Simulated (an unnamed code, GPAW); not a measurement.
# GeBr2 (model structure): what the settings do to the optical spectrum

Aim: to see which settings the spectrum of GeBr2 (model structure) depends on. The structure is a model built here, which may or may not match a known phase. The cell is first relaxed with the unnamed code.

Main program and level: GPAW 26.7.0; DFT, RPBE, plane-wave PAW (GPAW data sets), scalar-relativistic, RPA, optical limit.

**1. Starting point**

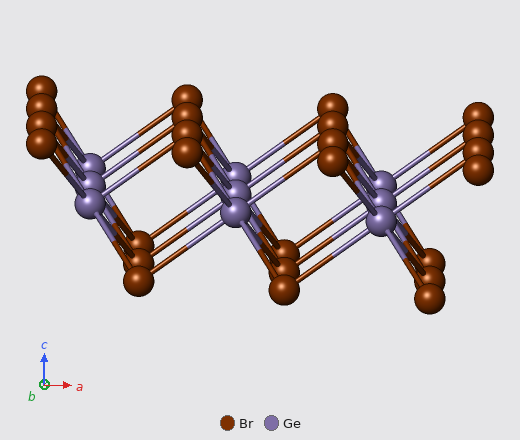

The cell as given, nearly edge on (bromine brown, germanium purple). 3×3×1 cells are drawn. Bonds to atoms that aren't drawn are left out. Some periodic images of atoms are drawn too.

The cell holds 3 atoms: 2 Br and 1 Ge. Cell: a = 3.775 Å, b = 3.775 Å, c = 30.007 Å, α = 90.0°, β = 90.0°, γ = 120.0°. All I replaced by Br in a single layer of GeI2. Vacuum lies along c. The height across the vacuum is the one that the program set for its solve, not the one typed.

**2. Relaxation**

The structure was built or cut out here, so it is relaxed before any spectrum is computed.

This step: DFT, RPBE, plane-wave PAW, default files, scalar-relativistic, relaxation (unnamed code).

input.yaml reads:

```yaml
crystal:
  lattice:
    - [3.7751105509, 2.9e-09, 0.0]
    - [-1.887555278, 3.2693416378, 0.0]
    - [0.0, 0.0, 19.395]
  atoms:
    - { symbol: Br, position: [0.0, 0.0, 0.58000178] }
    - { symbol: Br, position: [0.6666666667, 0.3333333333, 0.41999822] }
    - { symbol: Ge, position: [0.3333333333, 0.6666666667, 0.5] }
  periodic: [true, true, false]
kpoints:
  mp_grid: { grid: [7, 7, 1] }
scf:
  occupations: { method: fermi_dirac, width: 0.05 }
hamiltonian:
  xc: rpbe
output:
  forces: true
  stress: true
relax:
  f_tol: 0.02
  max_steps: 50
  cell: {}
```

On the command line:

```bash
dft run input.yaml --threads 1 --pin off --max-ram 4096MiB --backend cpu --events-out ev --progress --plain --runs-dir out
```

Numbers of over 12 decimals in the logs are rounded to 6 here.

Output:

```text
[...]
F+E_penalty+E_count = -9881.45224395 eV   max|allowed force component| = 5.591e-4 eV/Å   (the final SCF, on the basis selected at the relaxed cell)
  cell:  # Å, volume = 446.6103 Å³
    - [4.145635, 3.209059548460955e-9, 0]
    - [-2.072818, 3.590226, 0]
    - [0, 0, 30.006538]
  atoms:
    - { symbol: Br, position: [0, 5.323805830148259e-19, 0.376699] }
    - { symbol: Br, position: [0.666667, 0.333333, 0.269660] }
    - { symbol: Ge, position: [0.333333, 0.666667, 0.323180] }
[key lines of the parts left out:]
SCF converged after 7 iterations
Free energy (F): -9881.452244 eV
Fermi energy:    -5.397327 eV
P = ½ c Tr σ = 0.0247 N/m
```

Wall time 34 s (1 thread of Arm Neoverse V1, shared host); peak memory 0.54 GiB.

With the open boundary the program solves in a cell lengthened to 30.0 Å along the normal; volumes below are of that cell.

Step by step:

```
step  energy less that of the first step (eV)  largest force component (eV/Å)  volume (Å³)
   1                                   0.0000                          1.3750       370.34
   2                                  -0.3867                          0.0076       383.23
   3                                  -0.5077                          0.0081       411.44
   4                                  -0.5511                          0.0060       439.58
   5                                  -0.5520                          0.0021       444.37
  6*                                  -0.5561                          0.0023       444.37
   7                                  -0.5564                          0.0005       446.61
  8*                                  -0.5564                          0.0006       446.61
```

Relaxation steps marked * repeat the geometry before them on a plane-wave basis chosen anew for their cell, so energy and pressure can jump there.

Forces are held to the 12 operations that the run works with; a distortion that breaks them can't arise in this run.

```
cell as run  before  after  change
      a (Å)   3.775  4.146  +9.8 %
      b (Å)   3.775  4.146  +9.8 %
```

The atoms that moved most (Å, along periodic axes as changes of fractional coordinates times the final cell, across vacuum about the mean position):

```
atom     dx     dy      dz  length
 Br2  0.000  0.000  -0.054   0.054
 Br1  0.000  0.000   0.054   0.054
```

Final coordinates:

```
Br Ge
1.0
     4.14564    0.00000    0.00000
    -2.07282    3.59023    0.00000
     0.00000    0.00000   30.00654
Br Ge
2 1
Direct
  0.00000 0.00000 0.37670
  0.66667 0.33333 0.26966
  0.33333 0.66667 0.32318
```

The relaxation ends with a largest force component of 5.6e-4 eV/Å.

**3. Ground state**

First the ground state: is it a metal or has it a gap?

This step: DFT, RPBE, plane-wave PAW (GPAW data sets), scalar-relativistic, ground state (GPAW 26.7.0).

The cell differs from the one that the last finished run ended in (c 30.007 → 19.395 Å).

gs.py reads:

```python
from ase import Atoms
from ase.dft.bandgap import bandgap
from gpaw import GPAW, PW, FermiDirac

atoms = Atoms(['Br', 'Br', 'Ge'],
              cell=[[4.145635358615, 0.000000003217, 0.000000000000],
                    [-2.072817682093, 3.590225533779, 0.000000000000],
                    [0.000000000000, 0.000000000000, 19.395000000000]],
              scaled_positions=[[0.000000000000, 0.000000000000, 0.582801877300],
                                [0.666666666667, 0.333333333333, 0.417198122700],
                                [0.333333333333, 0.666666666667, 0.500000000000]],
              pbc=[True, True, False])
atoms.calc = GPAW(mode=PW(500), xc='RPBE', kpts={'size': (6, 6, 1), 'gamma': True},
                  occupations=FermiDirac(0.05), maxiter=150, txt='gs.txt')
print('energy (eV)', atoms.get_potential_energy())
print('Fermi level (eV)', atoms.calc.get_fermi_level())
print('valence electrons', atoms.calc.get_number_of_electrons())
print('gap (eV)', bandgap(atoms.calc, output=None)[0])
print('direct gap (eV)', bandgap(atoms.calc, direct=True, output=None)[0])
atoms.calc.write('gs.gpw')
```

On the command line:

```bash
OMP_NUM_THREADS=1 python gs.py
```

Output:

```text
__  _  _
 | _ |_)|_||  |
 |__||  | ||/\| - 26.7.0

Versions:
  Python: 3.12.14
  ASE:    3.29.0
  Numpy:  2.5.5
  Scipy:  1.18.1
  Libxc:  7.0.0

Input parameters:
  mode=PW(ecut=500.0),
  kpts=MonkhorstPack(size=(6, 6, 1), gamma=True),
  maxiter=150,
  occupations=Occupations(name='fermi-dirac', width=0.05, fixmagmom=False),
  xc=XC(name='RPBE')

Diagonalizing LCAO Hamiltonian
Converting LCAO to pw mode

       Br
[...]
|         10 |        -0.503 |     0.000 |
|         11 |        -0.503 |     0.000 |

Gap: 2.430 eV
Transition (v -> c):
  (s=0, k=2, n=8, [0.33, -0.17, 0.00]) -> (s=0, k=0, n=9, [0.00, 0.00, 0.00])
Direct/indirect transitions are different
Direct gap: 2.921 eV
Transition at: (s=0, k=0, n=8, [0.00, 0.00, 0.00])
vacuum-level: 2.624  # V

--- standard output ---
energy (eV) -8.772741
Fermi level (eV) -2.650672
valence electrons 18.0
gap (eV) 2.429747
direct gap (eV) 2.920578
[key lines of the parts left out:]
Converged in 9 steps
Free energy:      -8.772741
dipole moment: (-8.842337, -13.954212, 0.000571)  # |e|*Ang
```

This step gave:

* energy: -8.773 eV
* Fermi energy: -2.651 eV
* gap on the k-mesh: 2.430 eV
* direct gap on the mesh: 2.921 eV
* electrons: 18

There is a gap, 2.43 eV on this mesh (points off the mesh can give less), so no carriers' term is needed.

**4. Bands for the response**

At the fixed density, many empty bands are solved on the mesh of the response, since the spectrum sums over them.

This step: DFT, RPBE, plane-wave PAW (GPAW data sets), scalar-relativistic, bands at fixed density (GPAW 26.7.0).

nscf.py reads:

```python
from ase.dft.bandgap import bandgap
from gpaw import GPAW, FermiDirac

calc = GPAW('gs.gpw').fixed_density(kpts={'size': (18, 18, 1), 'gamma': True}, nbands=59, convergence={'bands': 53},
                                    occupations=FermiDirac(0.001), txt='nscf.txt')
print('gap (eV)', bandgap(calc, output=None)[0])
print('direct gap (eV)', bandgap(calc, direct=True, output=None)[0])
print('top band over the Fermi level (eV)', min(calc.get_eigenvalues(kpt=k)[52] for k in range(len(calc.get_ibz_k_points()))) - calc.get_fermi_level())
calc.write('full.gpw', mode='all')
```

On the command line:

```bash
OMP_NUM_THREADS=1 python nscf.py
```

Output:

```text
Diagonalizing LCAO Hamiltonian
Converting LCAO to pw mode
convergence criteria:
- Maximum integral of absolute [eigenst]ate change: 4e-08 eV^2 / valence electron
maximum number of iterations: 150

SCF iterations
|iter     |      energy | eigst |  dens |
|iter:   1||             | +3.78 |       |
|iter:   2||             | +2.36 |       |
|iter:   3||             | +1.30 |       |
[...]
|iter:  13||             | -6.67 |       |
|iter:  14||             | -7.22 |       |
|iter:  15||             | -7.66c|       |
SCF steps: 15
  __  _  _
 | _ |_)|_||  |
 |__||  | ||/\| - 26.7.0

Versions:
  Python: 3.12.14
  ASE:    3.29.0
  Numpy:  2.5.5
  Scipy:  1.18.1
  Libxc:  7.0.0

Input parameters:
  mode=PW(ecut=500.0),
  convergence={'bands': 53},
  gpts=array([ 24,  24, 105]),
  kpts=MonkhorstPack(size=(18, 18, 1), gamma=True),
  maxiter=150,
  nbands=59,
  occupations=Occupations(name='fermi-dirac', width=0.001, fixmagmom=False),
  parallel={},
  xc=XC(name='RPBE')

--- standard output ---
gap (eV) 2.429747
direct gap (eV) 2.906401
top band over the Fermi level (eV) 17.511258
```

This step gave:

```
direct gap on the mesh : 2.906 eV
```

**5. Dielectric function, RPA**

Transitions between filled and empty bands, summed over the zone, give the optical response, so mesh, band count and broadening shape it.

The induced potential is part of this response.

This step: DFT, RPBE, plane-wave PAW (GPAW data sets), scalar-relativistic, RPA, optical limit (GPAW 26.7.0).

df.py reads:

```python
from gpaw.response.df import DielectricFunction

df = DielectricFunction('full.gpw', frequencies={'type': 'nonlinear', 'domega0': 0.03, 'omega2': 8},
                        ecut=50,
                        eta=0.1,
                        nbands=53,
                        truncation='2D',
                        txt='df.txt')
for direction in ['x', 'z']:
    df.get_polarizability(xc='RPA', direction=direction, filename=f'df_{direction}.csv')
```

On the command line:

```bash
OMP_NUM_THREADS=1 python df.py
```

Output:

```text
Using integrator: PointIntegrator
NonLinearFrequencyDescriptor(from 0.000 to 34.562 eV, 414 points)
Nonperiodic BCs:  [False False  True]
Using integrator: PointIntegrator
NonLinearFrequencyDescriptor(from 0.000 to 34.562 eV, 414 points)
Nonperiodic BCs:  [False False  True]

Calculating chi0 body with:
    Ground state adapter containing:
    Number of spins: 1
    Number of kpoints: 324
    Number of irreducible kpoints: 37
    Number of completely occupied states: 9
    Number of partially occupied states: 9

    Linear response parametrization:
    q_c: [0.0, 0.0, 0.0]
[...]
Calculating chi0 optical extensions with:
    Ground state adapter containing:
    Number of spins: 1
    Number of kpoints: 324
    Number of irreducible kpoints: 37
    Number of completely occupied states: 9
    Number of partially occupied states: 9

    Linear response parametrization:
    Number of frequency points: 414
    Planewave cutoff: 50.0
    Number of bands: 53
    Number of planewaves: 245
    Broadening (eta): 0.1
Integrating chi0 head and wings.

Symmetries of q_c:
    Direct symmetries (Uq -> q): 6
    Indirect symmetries (TUq -> q): 6
In total 12 allowed symmetries.

37 groups of equivalent kpoints. 88.580247% reduction.

Integral kind: spectral function wings
```

Numbers from this step:

* static polarisability along x: 2.348 Å
* strongest absorbance peak: 4.591 eV
* peak absorbance: 19.26 %

The absorbance of the free sheet, E ∥ x has structure finer than the step of the table below, so its rows give means over 1 eV, whole bins alone (the curve runs from 0 to 17.5 eV). Peaks (eV: height): 4.6: 19.2, 9.7: 7.18, 12.3: 9.02.

Values under the direct gap are tails of Lorentzian lines. The absorbance of the free sheet, E ∥ x by photon energy; means over each step:

```csv
photon energy (eV),"absorbance of the free sheet, E ∥ x (%)"
1,0.0166
2,0.0981
3,1.30
4,11.8
5,13.5
6,7.05
7,1.58
8,2.38
9,4.52
10,6.53
11,4.69
12,6.29
13,5.08
14,4.10
15,3.53
16,3.35
```

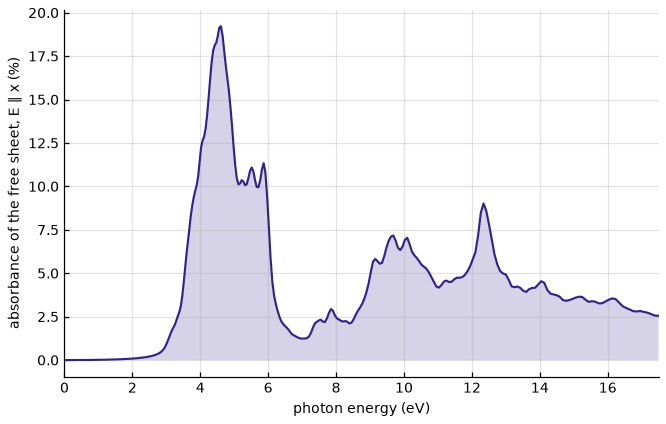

Absorbance of the free sheet, E ∥ x, plotted against photon energy.

**6. Local-field cutoff, 100 eV**

Local fields come from the short-wavelength part of the response; the cutoff sets how many plane waves describe it.

df.py reads:

```python
from gpaw.response.df import DielectricFunction

df = DielectricFunction('full.gpw', frequencies={'type': 'nonlinear', 'domega0': 0.03, 'omega2': 8},
                        ecut=100,
                        eta=0.1,
                        nbands=53,
                        truncation='2D',
                        txt='df.txt')
for direction in ['z']:
    df.get_polarizability(xc='RPA', direction=direction, filename=f'df_{direction}.csv')
```

On the command line:

```bash
OMP_NUM_THREADS=1 python df.py
```

Output:

```text
Using integrator: PointIntegrator
NonLinearFrequencyDescriptor(from 0.000 to 34.562 eV, 414 points)
Nonperiodic BCs:  [False False  True]
Using integrator: PointIntegrator
NonLinearFrequencyDescriptor(from 0.000 to 34.562 eV, 414 points)
Nonperiodic BCs:  [False False  True]

Calculating chi0 body with:
    Ground state adapter containing:
    Number of spins: 1
    Number of kpoints: 324
    Number of irreducible kpoints: 37
    Number of completely occupied states: 9
    Number of partially occupied states: 9

    Linear response parametrization:
    q_c: [0.0, 0.0, 0.0]
[...]
Calculating chi0 optical extensions with:
    Ground state adapter containing:
    Number of spins: 1
    Number of kpoints: 324
    Number of irreducible kpoints: 37
    Number of completely occupied states: 9
    Number of partially occupied states: 9

    Linear response parametrization:
    Number of frequency points: 414
    Planewave cutoff: 100.0
    Number of bands: 53
    Number of planewaves: 649
    Broadening (eta): 0.1
Integrating chi0 head and wings.

Symmetries of q_c:
    Direct symmetries (Uq -> q): 6
    Indirect symmetries (TUq -> q): 6
In total 12 allowed symmetries.

37 groups of equivalent kpoints. 88.580247% reduction.

Integral kind: spectral function wings
```

The Im polarisability per area has structure finer than the step of the table below, so its rows give means over 1 eV, whole bins alone (the curve runs from 0 to 17.5 eV). Peaks (eV: height): base run 8.1: 0.501, 12.1: 0.389, 16.9: 0.822; local-field cutoff, 100 eV 8.4: 0.509, 12.1: 0.392, 16.9: 0.812.

The runs together. Table of Im polarisability per area by photon energy; means over each step:

| photon energy (eV) | base run (Å) | local-field cutoff, 100 eV (Å) |
| --- | --- | --- |
| 1 | 4.1e-4 | 4.1e-4 |
| 2 | 9.8e-4 | 9.6e-4 |
| 3 | 0.00494 | 0.00471 |
| 4 | 0.00798 | 0.00751 |
| 5 | 0.0200 | 0.0193 |
| 6 | 0.0181 | 0.0182 |
| 7 | 0.0354 | 0.0351 |
| 8 | 0.297 | 0.283 |
| 9 | 0.210 | 0.218 |
| 10 | 0.166 | 0.168 |
| 11 | 0.182 | 0.182 |
| 12 | 0.298 | 0.300 |
| 13 | 0.249 | 0.248 |
| 14 | 0.405 | 0.404 |
| 15 | 0.385 | 0.384 |
| 16 | 0.571 | 0.564 |

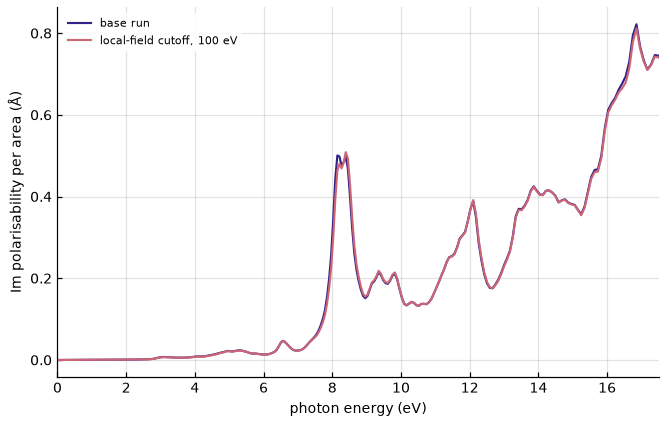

Im polarisability per area against photon energy.

**7. Scissors of 0.5 eV**

A scissors shift moves all empty bands up rigidly, as a cheap stand-in for the quasiparticle correction.

df.py reads:

```python
from gpaw.response.df import DielectricFunction

df = DielectricFunction('full.gpw', frequencies={'type': 'nonlinear', 'domega0': 0.03, 'omega2': 8},
                        ecut=50,
                        eta=0.1,
                        nbands=53,
                        truncation='2D',
                        eshift=0.5,
                        txt='df.txt')
for direction in ['x']:
    df.get_polarizability(xc='RPA', direction=direction, filename=f'df_{direction}.csv')
```

On the command line:

```bash
OMP_NUM_THREADS=1 python df.py
```

Output:

```text
Using integrator: PointIntegrator
NonLinearFrequencyDescriptor(from 0.000 to 34.562 eV, 414 points)
Nonperiodic BCs:  [False False  True]
Using integrator: PointIntegrator
NonLinearFrequencyDescriptor(from 0.000 to 34.562 eV, 414 points)
Nonperiodic BCs:  [False False  True]

Calculating chi0 body with:
    Ground state adapter containing:
    Number of spins: 1
    Number of kpoints: 324
    Number of irreducible kpoints: 37
    Number of completely occupied states: 9
    Number of partially occupied states: 9

    Linear response parametrization:
    q_c: [0.0, 0.0, 0.0]
[...]
Calculating chi0 optical extensions with:
    Ground state adapter containing:
    Number of spins: 1
    Number of kpoints: 324
    Number of irreducible kpoints: 37
    Number of completely occupied states: 9
    Number of partially occupied states: 9

    Linear response parametrization:
    Number of frequency points: 414
    Planewave cutoff: 50.0
    Number of bands: 53
    Number of planewaves: 245
    Broadening (eta): 0.1
Integrating chi0 head and wings.

Symmetries of q_c:
    Direct symmetries (Uq -> q): 6
    Indirect symmetries (TUq -> q): 6
In total 12 allowed symmetries.

37 groups of equivalent kpoints. 88.580247% reduction.

Integral kind: spectral function wings
```

Read-outs, printed or worked out from the files:

- static polarisability along x: 2.147 Å
- strongest absorbance peak: 5.084 eV
- peak absorbance: 20.87 %

The absorbance of the free sheet has structure finer than the step of the table below, so its rows give means over 1 eV, whole bins alone (the curve runs from 0 to 17.5 eV). Peaks (eV: height): base run 4.6: 19.2, 9.7: 7.18, 12.3: 9.02; scissors of 0.5 eV 5.1: 20.9, 10.2: 7.55, 12.8: 9.41.

The runs together. The absorbance of the free sheet by photon energy; means over each step:

| photon energy (eV) | base run (%) | scissors of 0.5 eV (%) |
| --- | --- | --- |
| 1 | 0.0166 | 0.0116 |
| 2 | 0.0981 | 0.0600 |
| 3 | 1.30 | 0.335 |
| 4 | 11.8 | 5.91 |
| 5 | 13.5 | 17.4 |
| 6 | 7.05 | 11.3 |
| 7 | 1.58 | 2.79 |
| 8 | 2.38 | 2.23 |
| 9 | 4.52 | 2.95 |
| 10 | 6.53 | 6.57 |
| 11 | 4.69 | 5.89 |
| 12 | 6.29 | 4.93 |
| 13 | 5.08 | 7.03 |
| 14 | 4.10 | 4.42 |
| 15 | 3.53 | 3.96 |
| 16 | 3.35 | 3.57 |

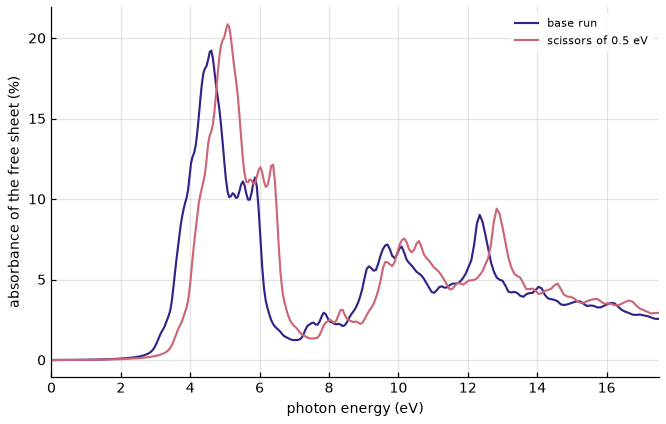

Absorbance of the free sheet, plotted against photon energy.

The static polarisability goes from 2.35 to 2.15 Å and the strongest peak goes from 4.59 to 5.08 eV.

(Part 1 of 2 ends here.)

[Machine, clock and banner lines and Python warnings are left out of the logs.]

[Logs are printed without paths, hosts, clocks, repeated set-up lines and the standing remarks that a program may print on its own settings, such as how far it seeks lower states.]

[Hosts, paths, dates, database ids (printed as entryN), source tags and the programs' standing remarks are cut or masked in the printed files.]
